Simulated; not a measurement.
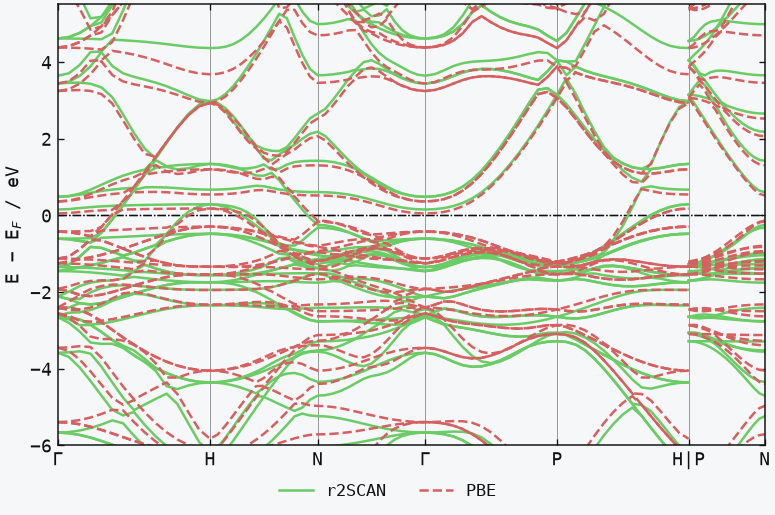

Band structures of Al$_{4}$Co$_{3}$Ru, space group Im-3m, 8 atoms in the cell, by two methods on the same cell. Each is counted from its own Fermi level.

### What changes from one method to the other?

Both give a metal. The 9 bands that come within 1 eV of the Fermi level differ by 0.13 eV on average and by 0.22 eV at most (at Γ).

Settings. r2SCAN: DFT r2SCAN, scalar-relativistic, plane waves, PAW, no spin polarisation, 10×10×10 k mesh, 500 eV cutoff. PBE: DFT PBE, scalar-relativistic, plane waves, PAW, no spin polarisation, 10×10×10 k mesh, 420 eV cutoff, Gaussian smearing of 0.1 eV.

The run has no spin polarisation, so a magnetic state may lie lower. The structure is an invented one, so it need not be a known or stable phase.

Time and hardware: of two timed runs behind this (inputs of 8 atoms), the shorter took 81 s of wall time and the longer 87 s, on one thread of AMD EPYC 9R45 (Zen 5). The hosts were shared, so the times are rough. The program was a development build.
